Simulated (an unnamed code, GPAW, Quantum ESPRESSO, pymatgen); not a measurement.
**MnSi (Brownleeite): a ladder of relaxations against experiment**

A determination of MnSi (Brownleeite) (doi:10.1017/S0885715600017504, 1991; from the Crystallography Open Database) has the symmetry P2_13 by its coordinates and, in the standard setting, a = 4.5559 Å; the temperature isn't stated. Of 2 other database entries left by a screen for date, conditions and known doubts (one for each paper, copies merged, outliers from papers on other subjects dropped), 2 agree within 0.3 % on the edges; their volumes differ by -0.5 to +0.1 %. An edge of 4.5598 Å at 298 K is reported in arxiv:cond-mat/0702460. The calculations give a static lattice, without the thermal and zero-point expansion that the measured cell holds, so a cell somewhat smaller than measured can be the better one. How near does each level of theory come, and at what cost?

Method: plane-wave DFT, scalar-relativistic, without spin-orbit coupling; levels PBE, LDA, PBEsol, r2SCAN, PBE-D3(BJ) and PBE-D4, program as each step says, in the unnamed code.

**1. The starting structure**

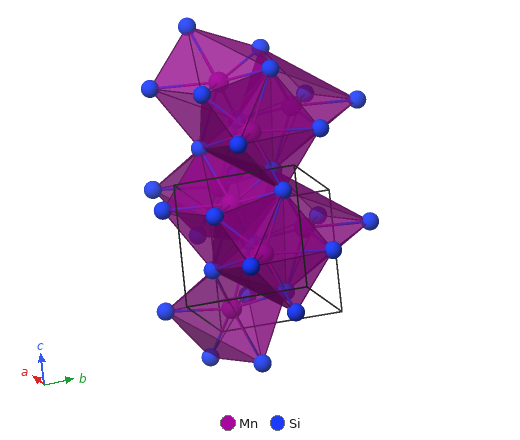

The cell as given, from a free direction (manganese purple, silicon blue). 1×1×2 cells are drawn. Some periodic images of atoms are drawn too.

**2. PBE, the base run**

PBE is the base level; it sets the cell against which the other runs are read. The cutoff is 420 eV.

Contents of input.yaml:

```yaml
crystal:
  lattice:
    - [4.5559, 0.0, 0.0]
    - [0.0, 4.5559, 0.0]
    - [0.0, 0.0, 4.5559]
  atoms:
    - { symbol: Mn, position: [0.1395, 0.1395, 0.1395], spin: 4.0 }
    - { symbol: Mn, position: [0.3605, 0.8605, 0.6395], spin: 4.0 }
    - { symbol: Mn, position: [0.6395, 0.3605, 0.8605], spin: 4.0 }
    - { symbol: Mn, position: [0.8605, 0.6395, 0.3605], spin: 4.0 }
    - { symbol: Si, position: [0.8474, 0.8474, 0.8474] }
    - { symbol: Si, position: [0.6526, 0.1526, 0.3474] }
    - { symbol: Si, position: [0.3474, 0.6526, 0.1526] }
    - { symbol: Si, position: [0.1526, 0.3474, 0.6526] }
magnetization:
  spin_polarized: true
kpoints:
  mp_grid: { grid: [7, 7, 7] }
scf:
  occupations: { method: fermi_dirac, width: 0.05 }
hamiltonian:
  xc: pbe
  pseudopotentials: { kind: paw, paw: { folder: soft_1 } }
relax:
  f_tol: 0.01
  max_steps: 60
  cell: { stress_tol: 0.02 }
output:
  forces: true
  stress: true
  write_density: true
  write_potential: true
  elf: true
  volumetric_format: npy
```

On the command line:

```
dft run input.yaml --threads 4 --pin off --max-ram 16384MiB --backend cpu --events-out ev --progress --plain --runs-dir out
```

Numbers of over 12 decimals in the logs are rounded to 6 here.

Log:

```text
Engine: dft, aarch64-unknown-linux-gnu
Pseudopotentials: kind: paw
Pseudopotential: Mn, paw, valence charge 15, recommended cutoff 420 eV (normal), soft_1/Mn.paw
Pseudopotential: Si, paw, valence charge 4, recommended cutoff 420 eV (normal), soft_1/Si.paw
Functional definition: PBE
  parameter kappa = 0.804
  parameter beta = 0.066725
  exchange = pbe_x(kappa = kappa, mu = beta*pi^2/3)
  correlation = pbe_c(beta = beta)
Crystal: 8 atoms, lattice volume = 94.563 Å³
Basis set: ecut = 420 eV, 1839 PW (Γ), exchange–correlation on 64×64×64 points (8 copies of the dense FFT grid, shifted against one another)
Bands: 56, of which v1, the nominal top of the filled ones, is band 38 counted from 1 (37 counted from 0)
Symmetry: 12 space group operations
Space group: P213 (ITA 198), of the structure as read, at distance tolerance 4.6e-5 Å
Magnetic group: BNS 198.9 (UNI 1511), of the structure as read, at distance tolerance 4.6e-5 Å
k-points: 24 of 343 (time reversal used)
Non-local potential: Mn, projectors of the file, l = 0: 3, l = 1: 2, l = 2: 3, l = 3: 1
Non-local potential: Si, projectors of the file, l = 0: 2, l = 1: 2, l = 2: 1
PAW form: soft (Blöchl's): semilocal exchange-correlation on the pseudo side does not see the compensation charge
PAW one-centre angular grid: Mn, 590 points (default); XC on 64 Gauss nodes
PAW one-centre angular grid: Si, 110 points (default); XC on 64 Gauss nodes
Initial density: superposition of atomic densities (chi_scale 0.1, normalization cell)
Starting moments: Σ|m| = 16 μB on 4 of 8 sites
Initial wavefunctions: pseudopotential atomic-orbital guess
Functional: x = pbe(κ = 0.804, μ = 0.219515), c = pbe(β = 0.066725)
SCF iter   1: F=—  HF=-18135.209485 eV  |F-HF|=—  |Δ(HF+E_count)|=         —  Δρ=9.66e-2 (↑9.66e-2 ↓5.02e-2)  dr2=3.43e0  dr2_m=4.22e0  M=10.130 μB ∫|m|=12.232 μB  β_m=0.30  ethr=3.10e-3  ⟨swp⟩=7.2  Hψ=11000  notcnv=0  defer=6
Mixer restart at iter 1: flushing history
preconditioner: auto → Kerker (q_TF=auto, 2.631 Å⁻¹)  [metal: Δε(μ)=0.021 eV  Ē_g=8.599 eV  σ=0.050 eV  W_gap=0.10  n_scr=26 (ndim 8)  ℏωp=25.3 eV  f_vac=0.000  D(μ)=2.91/eV (n_scr^D=18)]
spin=Collinear: Kerker preconditioning applied to the charge; magnetization (m = ρ↑ − ρ↓) channel mixes plain (no charge-response kernel on spin).
SCF iter   2: F=—  HF=-18135.395919 eV  |F-HF|=—  |Δ(HF+E_count)|=   1.86e-1  Δρ=5.42e-2 (↑5.42e-2 ↓5.23e-2)  dr2=6.89e-1  dr2_m=2.27e0  M=9.810 μB ∫|m|=11.983 μB  β_m=0.53  ethr=3.10e-3  ⟨swp⟩=2.5  Hψ=4429  notcnv=0  defer=264
SCF iter   3: F=—  HF=-18139.876508 eV  |F-HF|=—  |Δ(HF+E_count)|=    4.48e0  Δρ=4.26e-2 (↑3.42e-2 ↓4.26e-2)  dr2=5.83e-1  dr2_m=1.22e0  M=8.646 μB ∫|m|=10.843 μB  β_m=0.50  ethr=9.07e-4  ⟨swp⟩=2.2  Hψ=4118  notcnv=0  defer=264
SCF iter   4: F=—  HF=-18141.703998 eV  |F-HF|=—  |Δ(HF+E_count)|=    1.83e0  Δρ=2.15e-2 (↑1.46e-2 ↓2.15e-2)  dr2=2.59e-1  dr2_m=2.65e-1  M=7.930 μB ∫|m|=9.630 μB  β_m=0.85  ethr=7.67e-4  ⟨swp⟩=2.4  Hψ=4503  notcnv=0  defer=270
SCF iter   5: F=—  HF=-18142.996392 eV  |F-HF|=—  |Δ(HF+E_count)|=         —  Δρ=8.33e-2 (↑8.33e-2 ↓6.42e-2)  dr2=2.89e-1  dr2_m=4.63e0  M=4.000 μB ∫|m|=5.003 μB  β_m=1.00  ethr=3.41e-4  ⟨swp⟩=3.0  Hψ=4755  notcnv=0  defer=284
Mixer restart at iter 5: flushing history
SCF iter   6: F=—  HF=-18142.289444 eV  |F-HF|=—  |Δ(HF+E_count)|=   7.07e-1  Δρ=7.98e-3 (↑4.22e-3 ↓7.98e-3)  dr2=5.81e-2  dr2_m=5.11e-3  M=4.031 μB ∫|m|=4.814 μB  β_m=0.85  ethr=6.58e-5  ⟨swp⟩=2.5  Hψ=5847  notcnv=0  defer=324
SCF iter   7: F=—  HF=-18142.286046 eV  |F-HF|=—  |Δ(HF+E_count)|=   3.40e-3  Δρ=1.33e-2 (↑1.33e-2 ↓5.41e-3)  dr2=2.62e-1  dr2_m=1.37e-2  M=3.954 μB ∫|m|=4.638 μB  β_m=0.51  ethr=6.58e-5  ⟨swp⟩=2.8  Hψ=5305  notcnv=0  defer=323  recentre
SCF iter   8: F=—  HF=-18142.228974 eV  |F-HF|=—  |Δ(HF+E_count)|=   5.71e-2  Δρ=2.84e-3 (↑1.90e-3 ↓2.84e-3)  dr2=3.32e-3  dr2_m=3.44e-3  M=3.992 μB ∫|m|=4.714 μB  β_m=0.82  ethr=6.58e-5  ⟨swp⟩=2.0  Hψ=5353  notcnv=0  defer=329
SCF iter   9: F=—  HF=-18142.224555 eV  |F-HF|=—  |Δ(HF+E_count)|=   4.42e-3  Δρ=1.30e-3 (↑1.30e-3 ↓7.43e-4)  dr2=3.21e-3  dr2_m=7.24e-5  M=3.977 μB ∫|m|=4.652 μB  β_m=0.91  ethr=4.36e-6  ⟨swp⟩=2.0  Hψ=4621  notcnv=0  defer=329
SCF iter  10: F=—  HF=-18142.225089 eV  |F-HF|=—  |Δ(HF+E_count)|=   5.35e-4  Δρ=3.24e-4 (↑3.24e-4 ↓2.23e-4)  dr2=8.70e-6  dr2_m=6.29e-5  M=3.975 μB ∫|m|=4.652 μB  β_m=0.95  ethr=4.23e-6  ⟨swp⟩=2.0  Hψ=3541  notcnv=0  defer=329
SCF iter  11: F=—  HF=-18142.225076 eV  |F-HF|=—  |Δ(HF+E_count)|=   1.35e-5  Δρ=6.18e-5 (↑5.61e-5 ↓6.18e-5)  dr2=6.45e-6  dr2_m=3.30e-8  M=3.974 μB ∫|m|=4.648 μB  β_m=0.98  ethr=1.14e-8  ⟨swp⟩=2.0  Hψ=4528  notcnv=0  defer=329
SCF iter  12: F=—  HF=-18142.225083 eV  |F-HF|=—  |Δ(HF+E_count)|=   7.25e-6  Δρ=1.12e-5 (↑1.12e-5 ↓3.93e-6)  dr2=1.64e-7  dr2_m=2.90e-8  M=3.975 μB ∫|m|=4.648 μB  β_m=0.96  ethr=8.49e-9  ⟨swp⟩=3.0  Hψ=5300  notcnv=0  defer=329
SCF iter  13: F=—  HF=-18142.225083 eV  |F-HF|=—  |Δ(HF+E_count)|=   2.19e-8  Δρ=1.45e-6 (↑1.25e-6 ↓1.45e-6)  dr2=6.54e-9  dr2_m=1.08e-10  M=3.975 μB ∫|m|=4.648 μB  β_m=0.96  ethr=2.15e-10  ⟨swp⟩=2.5  Hψ=3429  notcnv=0  defer=329
SCF iter  14: F=-18142.225083 eV  HF=-18142.225083 eV  |F-HF|=3.27e-10  |Δ(HF+E_count)|=  2.22e-10  Δρ=3.38e-7 (↑2.60e-7 ↓3.38e-7)  dr2=3.60e-10  dr2_m=3.90e-12  M=3.975 μB ∫|m|=4.648 μB  ethr=8.61e-12  ⟨swp⟩=4.8  Hψ=12115  notcnv=0
SCF 1 converged in 14 iterations: F = -18142.225083 eV  dr2 = 3.60e-10
  greatest PAW one-centre occupation: 1.000 electrons in one spin orbital (limit 2), on the Mn atom at site 2 (counted from 0), in its partial waves of l = 1
relax step   1: F+E_penalty+E_count = -18142.22508283 eV  Δ(F+E_penalty+E_count) = +0.000e0 eV  max|allowed force component| = 2.419e-1 eV/Å  Δτ_max = 0.0000 Å  P = -5.601 GPa  Ω = 94.563 Å³  (14 SCF iters, dr2 threshold 1.00e-7 eV, accepted)
[...]
relax step   2: F+E_penalty+E_count = -18142.28635860 eV  Δ(F+E_penalty+E_count) = -6.128e-2 eV  max|allowed force component| = 1.187e-1 eV/Å  Δτ_max = 0.0118 Å  P = -1.951 GPa  Ω = 92.957 Å³  energy of the carried Pulay correction = +2.233e-3 eV  (8 SCF iters, dr2 threshold 8.00e-7 eV, accepted)
[...]
relax step   3: F+E_penalty+E_count = -18142.29933184 eV  Δ(F+E_penalty+E_count) = -1.297e-2 eV  max|allowed force component| = 7.601e-3 eV/Å  Δτ_max = 0.0130 Å  P = +0.206 GPa  Ω = 92.168 Å³  energy of the carried Pulay correction = +3.342e-3 eV  (8 SCF iters, dr2 threshold 8.00e-7 eV, accepted)
[...]
relax step   4: F+E_penalty+E_count = -18142.29928958 eV  Δ(F+E_penalty+E_count) = +4.226e-5 eV  max|allowed force component| = 1.330e-3 eV/Å  Δτ_max = 0.0007 Å  P = +0.007 GPa  Ω = 92.247 Å³  energy of the carried Pulay correction = +3.231e-3 eV  (7 SCF iters, dr2 threshold 1.06e-7 eV, accepted)
[...]
relax step   5: F+E_penalty+E_count = -18142.29620520 eV  Δ(F+E_penalty+E_count) = +3.084e-3 eV  max|allowed force component| = 1.256e-3 eV/Å  Δτ_max = 0.0000 Å  P = -0.000 GPa  Ω = 92.247 Å³  stress off target by 5.00e-4 GPa  SCF on the basis re-selected at this cell (its energy is not comparable with the rows above)  (10 SCF iters)
basis re-selected at this cell: Δ(F+E_penalty+E_count) = +3.084e-3 eV, ΔP = -0.007 GPa vs the last step (what re-selecting the basis moved, of the pressure what is left beyond the Pulay correction that the steps carried, after the strain that the cell walked since its last selection, with what the two solves' SCF thresholds leave and, on support functions, any second-order correction that the steps lacked; it is no m [...]
an SCF from ferrimagnetic starting moments (4.00, -4.00, 4.00, 4.00, 0.00, 0.00, 0.00, 0.00 Bohr magnetons, atom by atom) was not made, so that it is not known whether that order lies lower: the deck asks for what bars it, or types moments that do (magnetization.spin_polarized, in the input reference, names some of the keys), or the run goes by scf.lower_state_search: light, the default, which as a rule tries one only behind a close that has lost an order of both signs, or on which an open d or half-filled 4f shell of a PAW file has lost a moment that was set nearer to Hund's than to what is left; [rest of the remark cut]
SCF converged after 10 iterations
Magnetization: 3.9205 μB (39.9602 up, 36.0398 down)
Absolute magnetization: 4.5264 μB (∫|ρ↑−ρ↓|, with the PAW one-centre terms)
Spin contamination: 0.0670 ħ² per cell (⟨S²⟩ above its minimum at these occupations)
Per-site moments (μB) at R_I (Å): [(0.987145, 0.940333), (0.987145, 0.940333), (0.987145, 0.940333), (0.987145, 0.940333), (-0.038041, 0.940333), (-0.038041, 0.940333), (-0.038041, 0.940333), (-0.038041, 0.940333)]
Free energy (F): -18142.296205 eV
Harris-Foulkes:  -18142.296205 eV  (|F-HF|=0.00e0)
Internal energy: -18142.257969 eV  (E = F + TS)
E sigma→0 (E₀):  -18142.277087 eV
Entropy (-TS):   -0.038236 eV (-4.780 meV/atom)
Fermi energy:    16.002187 eV
--- Per-component energies (eV) ---
  E_band       = -724.786005
  E_kinetic    = 1470.698191
  E_local      = -9442.122719  (includes V_loc(G=0)·N_el)
  E_nonlocal   = 1911.880687
  E_hartree    = 3755.076713
  E_xc         = -677.903948
  E_vxc        = -770.368396  (∫ρ·V_xc dr)
  E_paw        = -7353.182160  (= ΣΔE_a)
  E_vpaw       = -1405.027634  (= ΣTr[D̂ρ^β])
  E_aug_tail   = 0.000543  (compensation charges beyond the density's cutoff)
  E_ewald      = -7806.705276
  E_smearing   = -0.038236  (= −TS)
  E_closure    = -0.000000  (closes the sum)
  Σ components = -18142.296205   (vs F -18142.296205, Δ=0.00e0)
--- Forces (eV/Å), atoms counted from 1 ---
  atom   1  Mn    -0.00125649    -0.00125649    -0.00125649
  atom   2  Mn     0.00125649     0.00125649    -0.00125649
  atom   3  Mn    -0.00125649     0.00125649     0.00125649
  atom   4  Mn     0.00125649    -0.00125649     0.00125649
  atom   5  Si     0.00102478     0.00102478     0.00102478
  atom   6  Si    -0.00102478    -0.00102478     0.00102478
  atom   7  Si     0.00102478    -0.00102478    -0.00102478
  atom   8  Si    -0.00102478     0.00102478    -0.00102478
  max |Σ_I F_I| component: 6.44e-17 eV/Å
--- Stress (GPa, compression-positive) ---
       -0.000500       0.000000      -0.000000
        0.000000      -0.000500       0.000000
       -0.000000       0.000000      -0.000500
  P = ⅓ Tr σ = -0.0005 GPa (-0.005 kbar)
--- Band table (eV; the first three rows and the last of 48) ---
  k-point 0 ↑: bands = [... 34 lower, 14.0545, 15.6106, 15.6106, 15.6106, 15.6769, 15.6769, 16.7664, 16.7664, ... 14 higher]
  k-point 1 ↑: bands = [... 34 lower, 14.2814, 15.4205, 15.4331, 15.6385, 15.6817, 15.8722, 16.5322, 16.7149, ... 14 higher]
  k-point 2 ↑: bands = [... 34 lower, 14.3779, 15.0744, 15.3471, 15.5293, 15.7111, 15.9779, 16.3363, 16.5683, ... 14 higher]
  k-point 23 ↓: bands = [... 34 lower, 16.0115, 16.0790, 16.1594, 16.1653, 16.2576, 16.2683, 17.1630, 17.1872, ... 14 higher]
--- Relaxed structure (4 steps of the walk, 4 accepted, 1 SCFs on fresh bases) ---
  F+E_penalty+E_count = -18142.29620520 eV   max|allowed force component| = 1.256e-3 eV/Å   (the final SCF, on the basis selected at the relaxed cell)
  cell:  # Å, volume = 92.2472 Å³
    - [4.518398, 0, 0]
    - [0, 4.518398, 0]
    - [0, 0, 4.518398]
  atoms:
    - { symbol: Mn, position: [0.136449, 0.136449, 0.136449] }
    - { symbol: Mn, position: [0.363551, 0.863551, 0.636449] }
    - { symbol: Mn, position: [0.636449, 0.363551, 0.863551] }
    - { symbol: Mn, position: [0.863551, 0.636449, 0.363551] }
    - { symbol: Si, position: [0.845167, 0.845167, 0.845167] }
    - { symbol: Si, position: [0.654833, 0.154833, 0.345167] }
    - { symbol: Si, position: [0.345167, 0.654833, 0.154833] }
    - { symbol: Si, position: [0.154833, 0.345167, 0.654833] }
```

Elapsed: 46 s, on 4 threads of Arm Neoverse V1, shared host; peak memory 0.52 GiB; 2.9 min of CPU time.

The steps of the relaxation:

```csv
step,energy less that of the first step (eV),largest force component (eV/Å),pressure (GPa),volume (Å³)
1,0.0000,0.2419,-5.60,94.56
2,-0.0613,0.1187,-1.95,92.96
3,-0.0742,0.0076,0.21,92.17
4,-0.0742,0.0013,0.01,92.25
5*,-0.0711,0.0013,0.00,92.25
```

Relaxation steps marked * repeat the geometry before them on a plane-wave basis chosen anew for their cell, so energy and pressure can jump there.

The run keeps the 12 symmetry operations that it works with, so distortions that break them were not tested.

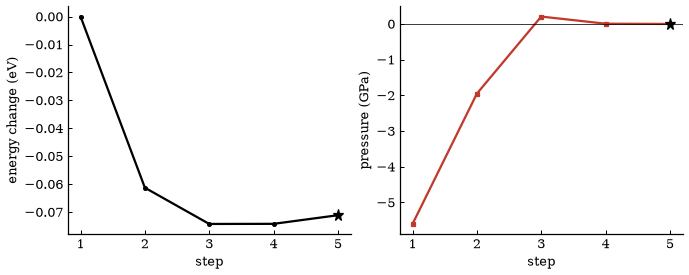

Energy and pressure along the relaxation. Stars mark steps on a basis chosen anew.

```
conventional cell, symmetrised  before  after  change
                         a (Å)   4.556  4.518  -0.8 %
                         b (Å)   4.556  4.518  -0.8 %
                         c (Å)   4.556  4.518  -0.8 %
              volume (Å³/atom)   11.82  11.53  -2.4 %
```

The atoms that moved most (Å, as changes of fractional coordinates times the final cell):

```
atom      dx      dy      dz  length
 Mn2   0.014   0.014  -0.014   0.024
 Mn3  -0.014   0.014   0.014   0.024
 Mn4   0.014  -0.014   0.014   0.024
 Mn1  -0.014  -0.014  -0.014   0.024
 Si5  -0.010  -0.010  -0.010   0.017
 Si6   0.010   0.010  -0.010   0.017
 Si7  -0.010   0.010   0.010   0.017
 Si8   0.010  -0.010   0.010   0.017
```

The relaxed structure:

```cif
data_structure
_symmetry_space_group_name_H-M 'P 1'
_symmetry_Int_Tables_number 1
_cell_length_a 4.5184
_cell_length_b 4.5184
_cell_length_c 4.5184
_cell_angle_alpha 90.000
_cell_angle_beta 90.000
_cell_angle_gamma 90.000
_cell_volume 92.25
loop_
_atom_site_label
_atom_site_type_symbol
_atom_site_fract_x
_atom_site_fract_y
_atom_site_fract_z
_atom_site_occupancy
Mn1 Mn 0.13645 0.13645 0.13645 1
Mn2 Mn 0.36355 0.86355 0.63645 1
Mn3 Mn 0.63645 0.36355 0.86355 1
Mn4 Mn 0.86355 0.63645 0.36355 1
Si5 Si 0.84517 0.84517 0.84517 1
Si6 Si 0.65483 0.15483 0.34517 1
Si7 Si 0.34517 0.65483 0.15483 1
Si8 Si 0.15483 0.34517 0.65483 1
```

Conventional cell: a = 4.5184 Å (-0.82 %); volume 11.531 Å³ an atom; total moment 3.92 μB a primitive cell.

PBE: volume error -2.4 %.

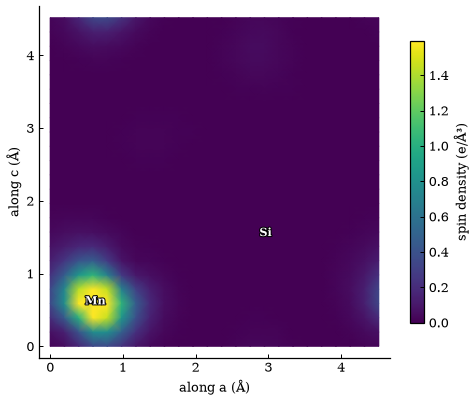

Spin density in the ac plane at fractional y = 0.136, with atoms of Mn and Si within 0.2 Å of it.

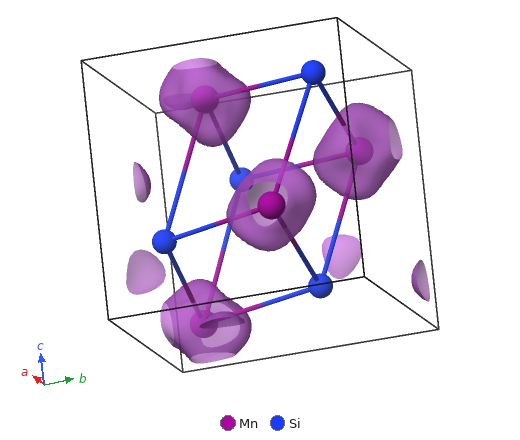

Surface of spin density = 0.16 e/Å³, which holds about 70 % of the integral of its size.

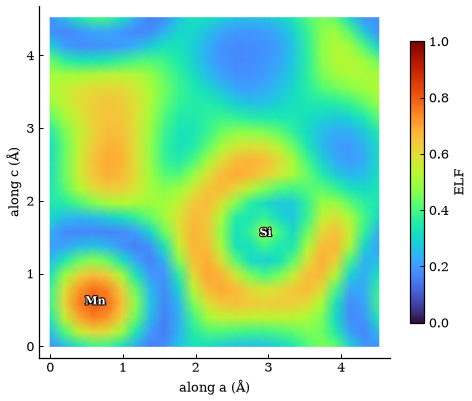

ELF in the ac plane at fractional y = 0.136, with atoms of Mn and Si within 0.2 Å of it. It is the smooth field of the valence electrons, not physical close to the nuclei.

**3. LDA**

The local density approximation comes next; it usually gives cells that are too small.

Changes to input.yaml since step 2:

```diff
@@ -21,4 +21,4 @@
 hamiltonian:
-  xc: pbe
-  pseudopotentials: { kind: paw, paw: { folder: soft_1 } }
+  xc: lda
+  pseudopotentials: { kind: paw, paw: { folder: soft_1 }, xc_functional: pbe }
 relax:
@@ -30,5 +30 @@
   stress: true
-  write_density: true
-  write_potential: true
-  elf: true
-  volumetric_format: npy
```

Log:

```text
[...]
Crystal: 8 atoms, lattice volume = 94.563 Å³
Basis set: ecut = 420 eV, 1839 PW (Γ)
Bands: 56, of which v1, the nominal top of the filled ones, is band 38 counted from 1 (37 counted from 0)
Symmetry: 12 space group operations
[...]
k-points: 24 of 343 (time reversal used)
[...]
- { symbol: Mn, position: [0.362638, 0.862638, 0.637362] }
    - { symbol: Mn, position: [0.637362, 0.362638, 0.862638] }
    - { symbol: Mn, position: [0.862638, 0.637362, 0.362638] }
    - { symbol: Si, position: [0.845419, 0.845419, 0.845419] }
    - { symbol: Si, position: [0.654581, 0.154581, 0.345419] }
    - { symbol: Si, position: [0.345419, 0.654581, 0.154581] }
    - { symbol: Si, position: [0.154581, 0.345419, 0.654581] }
[key lines of the parts left out:]
SCF converged after 5 iterations
Magnetization: 2.3534 μB (39.1767 up, 36.8233 down)
Free energy (F): -17804.257305 eV
Fermi energy:    16.758964 eV
P = ⅓ Tr σ = -0.0003 GPa (-0.003 kbar)
```

Elapsed: 67 s, on 4 threads; peak memory 0.51 GiB.

The PAW files were generated with PBE; the program regenerates their frozen core and local potential for this functional.

Conventional cell: a = 4.4273 Å (-2.82 %); volume 10.847 Å³ an atom; total moment 2.35 μB a primitive cell.

LDA: volume error -8.2 %, against -2.4 % for PBE; the edges move by 2.02 % at most. The moment changes too, from 3.92 to 2.35 μB, and moment and volume are coupled.

**4. PBEsol**

PBEsol weakens the gradient correction of PBE to suit densely packed solids, so it should fall between LDA and PBE.

Changes to input.yaml since step 3:

```diff
@@ -21,3 +21,3 @@
 hamiltonian:
-  xc: lda
+  xc: pbesol
   pseudopotentials: { kind: paw, paw: { folder: soft_1 }, xc_functional: pbe }
```

Log:

```text
[...]
Crystal: 8 atoms, lattice volume = 94.563 Å³
Basis set: ecut = 420 eV, 1839 PW (Γ), exchange–correlation on 64×64×64 points (8 copies of the dense FFT grid, shifted against one another)
Bands: 56, of which v1, the nominal top of the filled ones, is band 38 counted from 1 (37 counted from 0)
Symmetry: 12 space group operations
[...]
- { symbol: Mn, position: [0.362919, 0.862919, 0.637081] }
    - { symbol: Mn, position: [0.637081, 0.362919, 0.862919] }
    - { symbol: Mn, position: [0.862919, 0.637081, 0.362919] }
    - { symbol: Si, position: [0.845364, 0.845364, 0.845364] }
    - { symbol: Si, position: [0.654636, 0.154636, 0.345364] }
    - { symbol: Si, position: [0.345364, 0.654636, 0.154636] }
    - { symbol: Si, position: [0.154636, 0.345364, 0.654636] }
[key lines of the parts left out:]
SCF converged after 7 iterations
Magnetization: 3.6496 μB (39.8248 up, 36.1752 down)
Free energy (F): -17965.510206 eV
Fermi energy:    16.441149 eV
P = ⅓ Tr σ = 0.0008 GPa (0.008 kbar)
```

Elapsed: 59 s, on 4 threads; peak memory 0.52 GiB.

Conventional cell: a = 4.4717 Å (-1.85 %); volume 11.177 Å³ an atom; total moment 3.65 μB a primitive cell.

PBEsol: volume error -5.4 %, against -2.4 % for PBE; the edges move by 1.03 % at most.

[end of part 1 of 2]

[Logs are printed without paths, hosts, clocks, repeated set-up lines and the standing remarks that a program may print on its own settings, such as how far it seeks lower states.]

[Hosts, paths, dates, database ids (printed as entryN), source tags and the programs' standing remarks are cut or masked in the printed files.]

[Quantum ESPRESSO's closing line is left out.]

[This study's Quantum ESPRESSO runs used version 7.5.]
